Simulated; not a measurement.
# F on the O site in ZrO₂: how the atoms around it move

F on the O site in ZrO₂, a crystal with space group P2₁/c: neutral, in a supercell of 96 atoms whose total spin moment was set to 1 μB. The atoms were relaxed with r²SCAN.

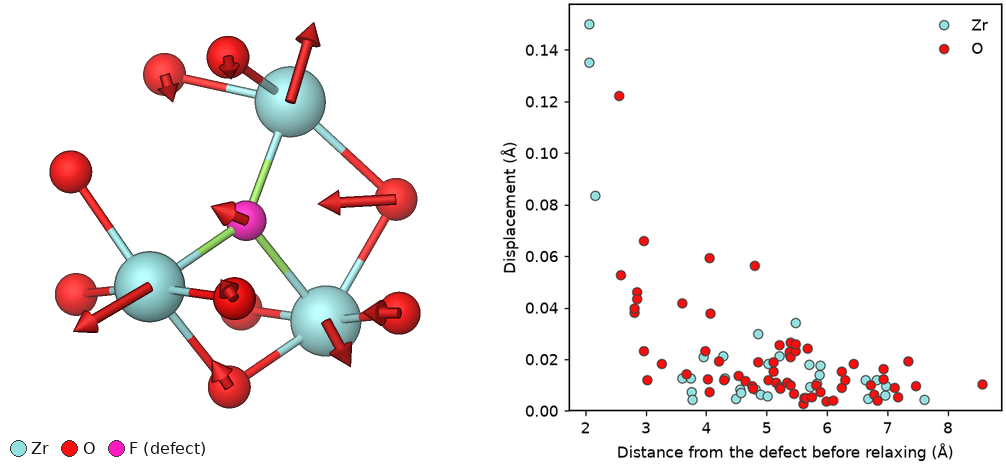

Left: the surroundings of the defect before relaxing, with arrows 10 times as long as the displacements. Right: how far each other atom moves.

The nearest neighbours of the F atom are three Zr. Their distance from it grows from 2.09 to 2.22 Å on average. The largest displacement of another atom is 0.15 Å; beyond 5.2 Å, half the shortest distance between a defect and its periodic image, no atom moves by more than 0.04 Å.

Cost of the run (relaxation of atoms, r2SCAN, spin-polarised, Zr32O63F, 96 atoms, k-mesh 1×1×1, cutoff 500 eV): 13 min of wall time on 4 threads of Arm Neoverse V2, shared host.
